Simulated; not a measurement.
# V_S (site 2) in SrAl2S4 (Cccm): charge-transition levels and formation energies

Aim: at which Fermi levels does V_S (site 2) in SrAl2S4 (Cccm) change its charge? The model is a cell of 56 host atoms with 1 S taken out.

Program: an electronic-structure code. Level of theory: place-levels on PBEsol runs: charge-transition levels and formation energies with image-charge correction and potential alignment at the atomic sites. Results are calculated unless marked as measured.

## (1) The structure

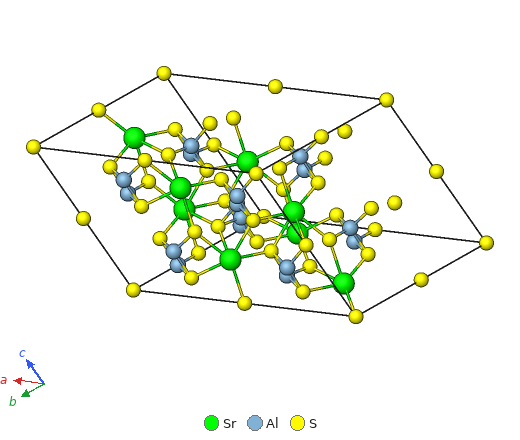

The cell as given, from a free direction (strontium green, aluminium light blue, sulfur yellow). Bonds to atoms that aren't drawn are left out. Some periodic images of atoms are drawn too.

The cell holds 55 atoms: 8 Sr, 16 Al and 31 S. Cell: a = 14.695 Å, b = 11.978 Å, c = 11.937 Å, α = 75.8°, β = 52.2°, γ = 52.0°. It derives from SrAl2S4 (space group Cccm). Nearest the centre at fractional (0.417, 0.417, 0.833): Al14 at 2.27 Å, Al12 at 2.27 Å, Sr8 at 3.11 Å, Sr6 at 3.11 Å, S48 at 3.44 Å, S49 at 3.45 Å, S52 at 3.45 Å, S30 at 3.75 Å.

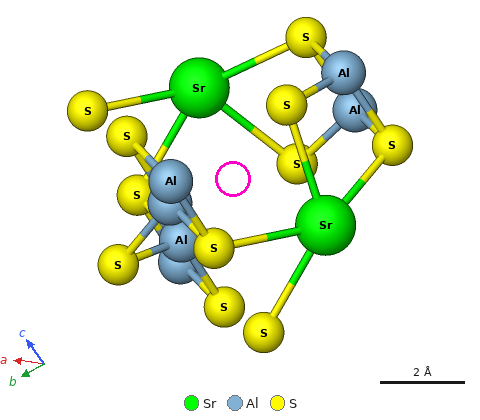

The atoms within 5 Å of the centre. A ring marks the centre wherever it is empty.

The host's dielectric constants go in as inputs: (5.15, 4.65, 4.64) for the electrons alone, (9.32, 8.46, 7.92) with the ions, computed on the host (DFPT, PBEsol).

The cell's shortest repeat is 11.8 Å.

## (2) What was run first

Levels follow from differences of total energies between charge states, each relaxed by itself.

The atoms start from small random displacements, which break the site symmetry. Forces are taken at the zone centre alone. The cell holds 1 electron more than the neutral one, with a uniform background that keeps it neutral on the whole. The electron count is odd, so at least one spin is unpaired; this run locks the moment at 1 μB.

One of the inputs; charge, spin and start change from state to state.

Input file qm1_M1.relax/input.yaml:

```yaml
crystal:
  lattice:
    - [0.0, 10.36681651, 10.41477529]
    - [5.9170856, 0.0, 10.41477529]
    - [5.9170856, 10.36681651, 0.0]
  atoms:
    - { symbol: Sr, position: [0.375, 0.875, 0.125] }
    - { symbol: Sr, position: [0.375, 0.875, 0.625] }
    - { symbol: Sr, position: [0.875, 0.375, 0.125] }
[... 2 atom lines left out ...]
    - { symbol: Sr, position: [0.125, 0.625, 0.875] }
    - { symbol: Sr, position: [0.625, 0.125, 0.375] }
[... 1 atom line left out ...]
    - { symbol: Al, position: [0.11860937, 0.88139063, 0.11981371] }
    - { symbol: Al, position: [0.11860937, 0.88139063, 0.61981371] }
[... 2 atom lines left out ...]
    - { symbol: Al, position: [0.38139063, 0.61860937, 0.38018629] }
[... 1 atom line left out ...]
    - { symbol: Al, position: [0.88139063, 0.11860937, 0.38018629] }
    - { symbol: Al, position: [0.88139063, 0.11860937, 0.88018629] }
[... 2 atom lines left out ...]
    - { symbol: Al, position: [0.86981371, 0.63018629, 0.36860937] }
[... 2 atom lines left out ...]
    - { symbol: Al, position: [0.13018629, 0.36981371, 0.63139063] }
[... 3 atom lines left out ...]
    - { symbol: S, position: [0.32363617, 0.67636383, 0.59106716] }
    - { symbol: S, position: [0.82363617, 0.17636383, 0.09106716] }
[... 1 atom line left out ...]
    - { symbol: S, position: [0.17636383, 0.82363617, 0.40893284] }
[... 1 atom line left out ...]
    - { symbol: S, position: [0.67636383, 0.32363617, 0.40893284] }
    - { symbol: S, position: [0.67636383, 0.32363617, 0.90893284] }
    - { symbol: S, position: [0.34106716, 0.15893284, 0.07363617] }
    - { symbol: S, position: [0.34106716, 0.15893284, 0.57363617] }
[... 4 atom lines left out ...]
    - { symbol: S, position: [0.65893284, 0.84106716, 0.42636383] }
[... 9 atom lines left out ...]
    - { symbol: S, position: [0.08256905, 0.58256905, 0.16743095] }
    - { symbol: S, position: [0.08256905, 0.58256905, 0.66743095] }
[... 2 atom lines left out ...]
    - { symbol: S, position: [0.41743095, 0.41743095, 0.33256905] }
[... 2 atom lines left out ...]
    - { symbol: S, position: [0.91743095, 0.91743095, 0.83256905] }
  supercell: [1, 1, 1]
  defects: [{ vacancy: 53 }]
total_charge: -1
basis:
  ecutwfc: 420
  xc_grid: 2
hamiltonian:
  xc: pbesol
kpoints:
  mp_grid: { grid: [1, 1, 1] }
magnetization:
  spin_polarized: true
  initial_magnetization: 1
  spin_locking: { lock_magnetization: hard }
scf:
  occupations: { method: fixed }
  max_iter: 60
output:
  forces: true
  charged_corrections: { epsilon: [5.15, 4.65, 4.64], static_epsilon: [9.32, 8.46, 7.92] }
relax:
  f_tol: 0.02
  max_steps: 80
  random_displacement: { seed: 7975 }
checkpoint:
  write: "../qm1_M1.relax.run"
  compress: false
  write_wavefunctions: true
  write_every: 100000
```

Launch:

```console
$ dft run input.yaml --threads 4 --pin off --max-ram 6594MiB --backend cpu --events-out ev --progress --plain --runs-dir out
```

The relaxed structure is kept and the sampling changed to a 2×2×2 shifted mesh.

The run of this state that the levels use, under PBEsol:

Input file qm1_M1.point/input.yaml:

```yaml
crystal:
  checkpoint: "../qm1_M1.relax.run"
  host: checkpoint
total_charge: -1
basis:
  ecutwfc: 420
  xc_grid: 2
hamiltonian:
  xc: pbesol
kpoints:
  mp_grid: { grid: [2, 2, 2], shift: [0.5, 0.5, 0.5] }
magnetization:
  spin_polarized: true
  initial_magnetization: 1
  spin_locking: { lock_magnetization: hard }
scf:
  occupations: { method: fermi_dirac, width: 0.01 }
  max_iter: 60
output:
  forces: true
  eigenvalues: true
  charged_corrections:
    epsilon: [5.15, 4.65, 4.64]
    static_epsilon: [9.32, 8.46, 7.92]
    defect_position: [0.419435, 0.419435, 0.830565]
  eigenstates: { localisation: true }
  populations: true
  efg: {}
checkpoint:
  read: "../qm1_M1.relax.run"
  write: "../qm1_M1.point.run"
  compress: false
  write_wavefunctions: false
  write_every: 100000
```

Relaxations under PBEsol at the zone centre alone; times on 4 threads of Arm Neoverse V2, shared host:

```csv
charge,moment (μB),occupations,outcome,steps,largest displacement against the far atoms (Å),time
−1,1,fixed,converged,7,0.37,72 s
0,0,fixed,converged,6,0.18,27 s
+1,1,fixed,converged,5,0.16,54 s
+2,0,fixed,not converged,-,-,17 s
+2,0,fermi-dirac,converged,11,1.20,53 s
```

Single points under PBEsol at a 2×2×2 shifted mesh; times on 4 threads of Arm Neoverse V2, shared host:

```csv
charge,moment (μB),occupations,outcome,time
−1,1,fermi-dirac,converged,2.2 min
0,0,fermi-dirac,converged,66 s
+1,1,fermi-dirac,converged,2.6 min
+2,0,fermi-dirac,converged,64 s
```

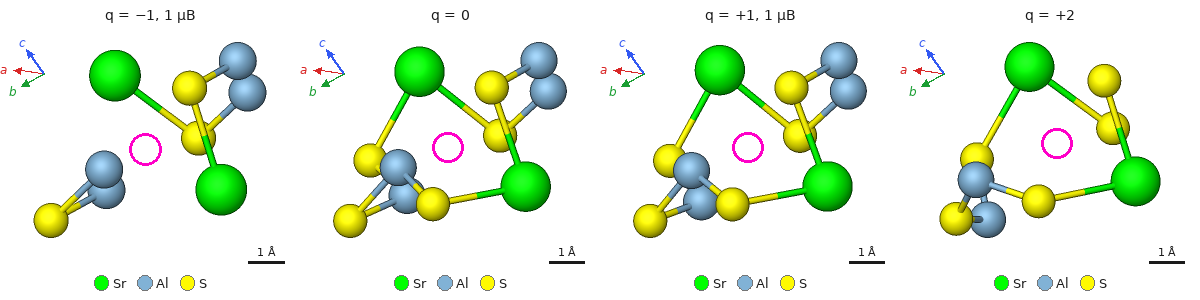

The structures near the centre after relaxation with PBEsol, by charge. A ring marks the centre wherever it is empty.

Distances (Å) from the ideal centre to the nearest atoms after relaxation with PBEsol:

```csv
charge,moment (μB),1.,2.,3.,4.,5.,6.
−1,1,Al 1.96,Al 1.97,Sr 3.13,Sr 3.13,S 3.34,S 3.42
0,0,Al 2.10,Al 2.10,Sr 3.18,Sr 3.18,S 3.42,S 3.42
+1,1,Al 2.38,Al 2.39,Sr 3.25,Sr 3.25,S 3.41,S 3.42
+2,0,Sr 3.25,Sr 3.25,Al 3.40,Al 3.40,S 3.47,S 3.47
```

## (3) Levels against the band edges, PBEsol

A charged cell interacts with its images and the background, and its potential has another zero than the host's. place-levels removes the first by a point-charge model, screened by the static dielectric constant since the ions have relaxed around the charge, and the second by comparing potentials at atoms far from the defect.

The host is a run of the defect-free crystal in the same cutoffs, grids and k-points, so that basis and sampling errors cancel in part in the differences. The host is run in a cell of 28 atoms on a matching mesh. Its band edges are searched through the zone by a band path, so the gap is smaller than, or equal to, that on the mesh. Chemical potentials are energies per atom of S (S12 rings, Pnnm, not the stable S8 form), run with the same functional and cutoff.

Input file levels.point.yaml:

```yaml
host:
  run: host.point.run
states: [qm1_M1.point.run, q0.point.run, qp1_M1.point.run, qp2.point.run]
geometry_from:
  qm1_M1.point.run: qm1_M1.relax.run
  q0.point.run: q0.relax.run
  qp1_M1.point.run: qp1_M1.relax.run
  qp2.point.run: qp2.relax_smeared.run
  host.point.run: host.relax.run
chemical_potentials:
  S:
    energy: -884.879081
    dataset: "<sha256 of the dataset>"
```

Launch:

```console
$ dft place-levels levels.point.yaml -- --threads 4 --pin off --max-ram 6594MiB
```

Numbers of over 12 decimals in the logs are rounded to 6 here.

The log of the run:

```text
[... repeated set-up lines and file paths are left out, and long positions are rounded to six places ...]
(+2/+1) 1.448 eV above the valence edge, 2.352 eV under the conduction edge; not on the lower envelope
(+1/0) 1.078 eV above the valence edge, 2.722 eV under the conduction edge; not on the lower envelope
(0/-1) 3.464 eV above the valence edge, 0.336 eV under the conduction edge
(+2/0) 1.263 eV above the valence edge, 2.537 eV under the conduction edge: charges between them are lowest nowhere
formation energy of charge +2: +1.045 eV with the Fermi level at the valence edge
formation energy of charge +1: +2.493 eV with the Fermi level at the valence edge
formation energy of charge 0: +3.571 eV with the Fermi level at the valence edge
formation energy of charge -1: +7.036 eV with the Fermi level at the valence edge
  edges by pbesol, gap 3.800 eV; the host is sampled to repeats of 23.87 Å
  the defect's cells are sampled to repeats of 23.87 Å, like sampling
  charge +2: -63852.7336 eV with its correction of +0.406 eV, at epsilon [9.32, 8.46, 7.92], aligned at sites: -0.2436 eV, mean over 20 atomic sites at or beyond 5.92 Å from the host's site at [0.4174, 0.4174, 0.8326] by the defect at [0.4194, 0.4194, [...]
  charge +1: -63846.8432 eV with its correction of +0.049 eV, at epsilon [9.32, 8.46, 7.92], aligned at sites: -0.1741 eV, mean over 20 atomic sites at or beyond 5.92 Å from the host's site at [0.4174, 0.4174, 0.8326] by the defect at [0.4194, 0.4194, [...]
  charge 0: +0.000 eV for its dipole among its images, +0.000 omitted
  charge -1: -63833.4158 eV with its correction of +0.362 eV, at epsilon [9.32, 8.46, 7.92], aligned at sites: -0.1384 eV, mean over 20 atomic sites at or beyond 5.92 Å from the host's site at [0.4174, 0.4174, 0.8326] by the defect at [0.4194, 0.4194, [...]
  of states[3] (qp2.point.run): how wide its charge is, is not read beside other atoms or cores, and a band state would take no correction. [...]
  of states[2] (qp1_M1.point.run): how wide its charge is, is not read beside other atoms or cores, and a band state would take no correction. [...]
  of states[1] (q0.point.run): its displacements don't fall off away from the defect: farther atoms stand 0.018 Å off the host's places. [...]
  of states[0] (qm1_M1.point.run): how wide its charge is, is not read beside other atoms or cores, and a band state would take no correction. [...]
```

It took 0.21 s on 4 threads of Arm Neoverse V2, shared host.

Levels between the charges placed, in eV above the valence top:

```csv
,gap (eV),(+2/+1),(+1/0),(0/−1)
PBEsol,3.80,1.45,1.08,3.46
```

Corrections by state:

```csv
charge,moment (μB),image terms and alignment (eV),band filling (eV),ε used,"over the lowest of its charge, as the program ranks them, band filling apart (eV)"
+2,0.0,0.406,-,"principal values (7.92, 8.46, 9.32)",0.000
+1,1.0,0.049,-,"principal values (7.92, 8.46, 9.32)",0.000
0,0.0,0.000,-,-,0.000
−1,1.0,0.362,-,"principal values (7.92, 8.46, 9.32)",0.000
```

From the program's caveats on the states, each cut to its opening words:

- charge +2, +1 (1 μB), −1 (1 μB): how wide its charge is, is not read beside other atoms or cores, and a band state would take no correction
- charge +2: its alignment with the host at atomic sites is doubtful: the mean over the far sites moves by -0.2038 eV from their farther parts to their nearer, more than [...]
- charge +1 (1 μB): its displacements don't fall off away from the defect: farther atoms stand 0.029 Å off the host's places
- charge 0: its displacements don't fall off away from the defect: farther atoms stand 0.018 Å off the host's places
- charge −1 (1 μB): its displacements don't fall off away from the defect: farther atoms stand 0.017 Å off the host's places

Chemical potentials of the elements' reference phases, run alike. Formation energy by charge state (elemental references; gap 3.80 eV):

```csv
charge,at valence top (eV),at conduction bottom (eV),correction included (eV)
+2,1.05,8.65,0.41
+1,2.49,6.29,0.05
0,3.57,3.57,0.00
−1,7.04,3.24,0.36
```

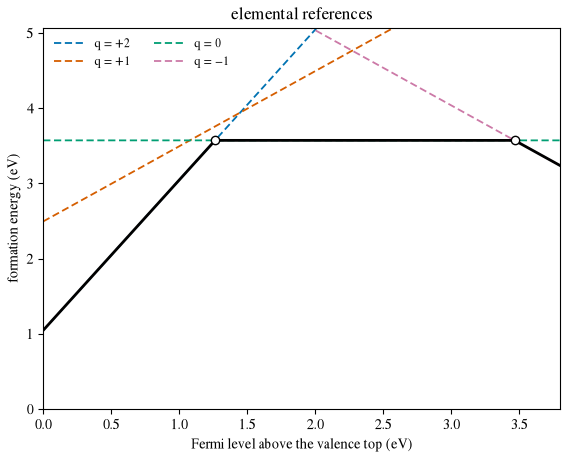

Formation energy against Fermi level; the thick line follows the lowest charge state and circles mark the transition levels.

Charge transition levels, in eV, zero at the valence-band top of the host:

```csv
,conduction bottom,valence top
V_S2,3.80,0.00
```

```csv
,level,energy (eV)
V_S2,(+2/0),1.26
V_S2,(0/−1),3.46
```

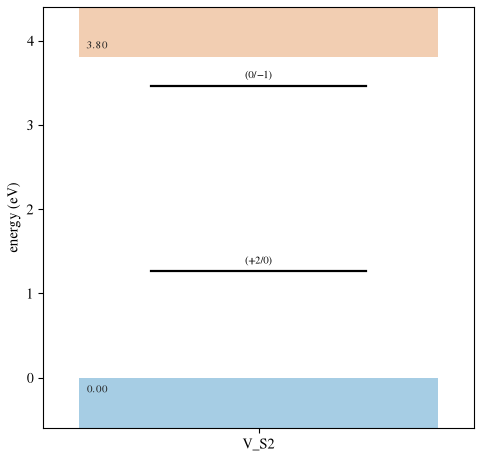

Charge transition levels. Shaded: valence and conduction bands.

## (4) Summary of results

* gap of the host: 3.80 eV (PBEsol)
* level (plus 2/plus 1): 1.45 eV above the valence top, not a change between lowest states
* level (plus 1/0): 1.08 eV above the valence top, not a change between lowest states
* level (0/minus 1): 3.46 eV above the valence top
* level (plus 2/0): 1.26 eV above the valence top
* lowest of the charges placed, just above the valence top (0.02 eV): +2
* lowest of the charges placed, just below the conduction bottom (0.02 eV): −1
* lowest formation energy at mid-gap of the charges run, elemental references: 3.57 eV

In words: Of the charges placed (−1, 0, +1 and +2), the lowest changes at 1.26 eV (+2/0) and 3.46 eV (0/−1) above the valence top, in a gap of 3.80 eV. (0/−1) lies nearer to a band edge than the share of the finite-size correction in it (0.36 eV), and that correction holds for a localised charge alone. (+2/0) passes over charge +1, which lies 0.18 eV above the two there; a lower structure or spin state of it, if missed, would change that. Charges above +2 and below −1 were not placed, so these runs say nothing of levels that involve them. States placed: +2 at 0 μB; +1 at 1 μB; 0 at 0 μB; −1 at 1 μB. Other spin states or structures, where not listed, weren't placed. The program doubts the alignment of potentials for at least one state, a sign that the cell is small. Keep in mind: PBEsol makes the gap too small and tends to spread out bound carriers.

[Logs are printed without paths, hosts, clocks, repeated set-up lines and the standing remarks that a program may print on its own settings, such as how far it seeks lower states.]

[Hosts, paths, dates, database ids (printed as entryN), source tags and the programs' standing remarks are cut or masked in the printed files.]

[Where a table of states has a column of steps, it counts the stored structures, which are thinned; the runs took as many ionic steps or more.]

[A defect's name tells the site on which it was built; relaxed atoms can leave that site.]

[For some hosts the program warned that the k-mesh of the response run may be too coarse for force constants and the static dielectric constant; such warnings are not shown here.]
